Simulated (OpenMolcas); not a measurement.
# Run report: Ti³⁺, multiconfigurational calculation

Ti³⁺, among 6 point charges of −1.5 e at 1.9 Å, trigonal prism (D3h), axial distortion 1.15, whose field is part of the energies. Computed at this level: state-averaged CASSCF, active space 1 electron in the shell 3d, basis ANO-RCC-VTZP, DKH2 scalar Hamiltonian, spin-orbit coupling by RASSI with atomic mean-field integrals (OpenMolcas).

### Input file
```
&GATEWAY
Coord
1

Ti 0.0 0.0 0.0
Basis=ANO-RCC-VTZP
Group=NoSym
NoMove
AngMom=0.0 0.0 0.0
AMFI
XField
6 Angstrom 0
1.583742 0.000000 1.049648 -1.500000
-0.791871 1.371561 1.049648 -1.500000
-0.791871 -1.371561 1.049648 -1.500000
1.583742 0.000000 -1.049648 -1.500000
-0.791871 1.371561 -1.049648 -1.500000
-0.791871 -1.371561 -1.049648 -1.500000
&SEWARD
&RASSCF
FileOrb=start.orb
Symmetry=1
Spin=2
nActEl=1 0 0
Inactive=9
Ras2=5
CIRoot=5 5 1
SDav=5
CIMx=300
Iter=120 100
PrWF=0.3
OrbListing=Nothing
MaxOrb=0
>>> COPY $Project.JobIph JOB001
&RASSI
NrOfJobIphs=1 5
1 2 3 4 5
IphNames
JOB001
EJob
SpinOrbit
DIPRint=1.0
SOCoupling=1000.0
Subsets=2
Property=9
'ANGMOM' 1 'ANGMOM' 2 'ANGMOM' 3 'MLTPL  1' 1 'MLTPL  1' 2 'MLTPL  1' 3
'AMFI' 1 'AMFI' 2 'AMFI' 3
SOProperty=3
'ANGMOM' 1 'ANGMOM' 2 'ANGMOM' 3
```

The file start.orb holds starting orbitals from an earlier step. A driver script formed the levels outside the program, from RASSI's spin-orbit matrix and the active-space energies, averaged over the components of each term or state.

Hardware: 1 thread of Arm Neoverse V2, 24 GiB of memory available, shared host.

Launched with:
```bash
OMP_NUM_THREADS=1 MOLCAS_MEM=1689 MOLCAS_PROJECT=a pymolcas a.inp > a.log  # once for each step of the input, in one work folder
```

### The program's output (extracts)
```
--- SEWARD ---
Basis set label: TI.ANO-RCC...6S5P3D2F1G.

      Electronic valence basis set:
      ------------------
      Associated Effective Charge  22.000000 au
      Associated Actual Charge     22.000000 au
      Nuclear Model: Point charge

      Shell  nPrim  nBasis  Cartesian Spherical Contaminant
         s      21       6        X
         p      15       5        X
         d      10       3                 X
         f       6       2                 X
         g       4       1                 X
                  Relativistic Douglas-Kroll-Hess integrals:
                    - DKH order of Hamiltonian: 2
                    - DKH order of Properties : 0
                  Atomic mean-field integrals
--- RASSCF ---
Wave function specifications:
      -----------------------------

      Number of closed shell electrons          18
      Number of electrons in active shells       1
      Max number of holes in RAS1 space          0
      Max nr of electrons in RAS3 space          0
      Number of inactive orbitals                9
      Number of active orbitals                  5
      Number of secondary orbitals              45
      Spin quantum number                      0.5
      State symmetry                             1
Orbital specifications:
      -----------------------

      Symmetry species                           1
                                                 a
      Frozen orbitals                            0
      Inactive orbitals                          9
      Active orbitals                            5
      RAS1 orbitals                              0
      RAS2 orbitals                              5
      RAS3 orbitals                              0
      Secondary orbitals                        45
      Deleted orbitals                           0
      Number of basis functions                 59
      Number of CSFs                             5
      Number of root(s) required                 5
      Iter CI   SX   CI       RASSCF       Energy    max ROT     max BLB   max BLB  Level Ln srch  Step   QN
          iter iter root      energy       change     param      element    value   shift minimum  type update
 Nr of preliminary CI iterations:   1
        1   1   14    0  -858.52976172    0.00E+00   1.73E-01*   8  22 1 -2.38E-01*  0.45   0.00    SX    NO
        2   1   15    0  -858.60547558   -7.57E-02* -3.49E-02    6  17 1 -4.88E-02*  0.55   0.00    SX    NO
        3   1   14    0  -858.60847762   -3.00E-03*  1.28E-02    6  17 1 -5.53E-03*  0.55   0.00    SX    NO
        4   1   12    0  -858.60871305   -2.35E-04* -3.75E-03    7  14 1  2.56E-03*  0.55   0.00    SX    NO
        5   1   11    0  -858.60873825   -2.52E-05*  1.99E-03    7  14 1  1.25E-03*  0.55   1.54    LS   YES
        6   1   10    0  -858.60874174   -3.49E-06*  2.27E-04    8  10 1 -5.60E-04*  0.55   1.01    QN   YES
        7   1    9    0  -858.60874212   -3.81E-07*  1.21E-04    8  10 1 -2.56E-04*  0.55   1.53    LS   YES
        8   1    8    0  -858.60874217   -5.24E-08*  5.59E-05    3  21 1 -1.24E-04*  0.55   1.00    QN   YES
        9   1    7    0  -858.60874219   -2.05E-08*  2.54E-05    8  10 1 -2.66E-05   0.55   1.19    QN   YES
       10   1    5    0  -858.60874220   -1.80E-09   7.27E-06    8  19 1  5.99E-06   0.55   1.18    QN   YES
      Convergence after 10 iterations
       11   1    5    0  -858.60874220   -8.15E-11   7.27E-06    8  19 1  9.61E-07   0.55   1.18    QN   YES
      Natural orbitals and occupation numbers for root  1
      sym 1:  -0.000000   0.000000   1.000000   0.000000   0.000000
      Natural orbitals and occupation numbers for root  2
      sym 1:   1.000000   0.000000  -0.000000   0.000000   0.000000
      Natural orbitals and occupation numbers for root  3
      sym 1:   0.000000   0.000000   0.000000   0.000000   1.000000
::    RASSCF root number  1 Total energy:   -858.62453444
::    RASSCF root number  2 Total energy:   -858.60781480
::    RASSCF root number  3 Total energy:   -858.60781480
::    RASSCF root number  4 Total energy:   -858.60177347
::    RASSCF root number  5 Total energy:   -858.60177347
--- RASSI ---
SPIN-FREE ENERGIES:
  (Shifted by EMIN (a.u.) =       -858.6245344364)

 SF State       Relative EMIN(au)   Rel lowest level(eV)    D:o, cm**(-1)      L_eff

     1             0.0000000000        0.0000000000              0.0000         2.0
     2             0.0167196366        0.4549644887           3669.5361         2.0
     3             0.0167196375        0.4549645131           3669.5363         2.0
     4             0.0227609647        0.6193574016           4995.4543         2.0
     5             0.0227609672        0.6193574708           4995.4549         2.0
     Dipole printing threshold changed to   1.00000000E+00

++ Dipole transition strengths (spin-free states):
   -----------------------------------------------
     for osc. strength at least  1.00000000E+00

  ( Max oscillator strength is only    1.5393444206654475E-005 )
--
Eigenvalues of complex Hamiltonian:
   -----------------------------------
  (Shifted by EMIN (a.u.) =       -858.6245344364)

 SO State       Relative EMIN(au)   Rel lowest level(eV)    D:o, cm**(-1)     J-value

     1            -0.0000293760        0.0000000000              0.0000         2.1
     2            -0.0000293760        0.0000000000              0.0000         2.1
     3             0.0160184612        0.4366838971           3522.0932         1.0
     4             0.0160184612        0.4366838971           3522.0932         1.0
     5             0.0173576488        0.4731250479           3816.0109         1.1
     6             0.0173576488        0.4731250479           3816.0109         1.1
     7             0.0224489051        0.6116651897           4933.4125         1.9
     8             0.0224489051        0.6116651897           4933.4125         1.9
     9             0.0231655670        0.6311665533           5090.7016         2.0
    10             0.0231655670        0.6311665533           5090.7016         2.0
Weights of the five most important spin-orbit-free states for each spin-orbit state.

 SO State  Total energy (au)           Spin-free states, spin, and weights
 -------------------------------------------------------------------------------------------------------
    1        -0.000029       1 0.5  0.9987    4 0.5  0.0007    5 0.5  0.0007    2 0.5  0.0000    3 0.5  0.0000
    2        -0.000029       1 0.5  0.9987    4 0.5  0.0007    5 0.5  0.0007    2 0.5  0.0000    3 0.5  0.0000
    3         0.016018       2 0.5  0.4956    3 0.5  0.4956    4 0.5  0.0044    5 0.5  0.0044    1 0.5  0.0000
    4         0.016018       2 0.5  0.4956    3 0.5  0.4956    4 0.5  0.0044    5 0.5  0.0044    1 0.5  0.0000
    5         0.017358       3 0.5  0.5000    2 0.5  0.5000    5 0.5  0.0000    4 0.5  0.0000    1 0.5  0.0000
    6         0.017358       3 0.5  0.5000    2 0.5  0.5000    5 0.5  0.0000    4 0.5  0.0000    1 0.5  0.0000
    7         0.022449       4 0.5  0.4993    5 0.5  0.4993    1 0.5  0.0013    2 0.5  0.0000    3 0.5  0.0000
    8         0.022449       4 0.5  0.4993    5 0.5  0.4993    1 0.5  0.0013    2 0.5  0.0000    3 0.5  0.0000
    9         0.023166       5 0.5  0.4956    4 0.5  0.4956    3 0.5  0.0044    2 0.5  0.0044    1 0.5  0.0000
   10         0.023166       5 0.5  0.4956    4 0.5  0.4956    3 0.5  0.0044    2 0.5  0.0044    1 0.5  0.0000
 -------------------------------------------------------------------------------------------------------
```

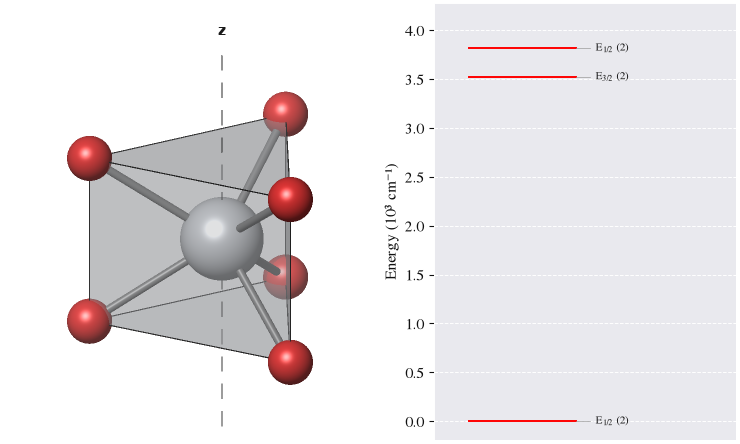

*Ti³⁺ (3d) among 6 point charges of −1.5 e at 1.9 Å, arranged as: trigonal prism (D3h), axial distortion 1.15, with its levels. Labels give the representation in O, Td, D4 or D3 as the site allows (double group for half-integer spin) where it could be assigned and, in brackets, the degeneracy; spin-free states, where drawn, share the zero of the spin-orbit levels.*

The ground level is E₁/₂, a Kramers doublet, 100 % from states of spin multiplicity 2. Its principal g values are 1.82, 1.82 and 2.00. The next level lies at 3,520 cm⁻¹ (E₃/₂).

### Summary

- outcome: converged
- energy of the lowest spin-free term: −858.62453 hartree
- energy of the lowest spin-orbit level: −858.62456 hartree
- largest spread among components of a term: 0.0 cm⁻¹
- wall time: 1.8 s
- peak memory: 0.37 GiB

### Notes

Limits: point charges lack covalency, field too small at true ligand charges.
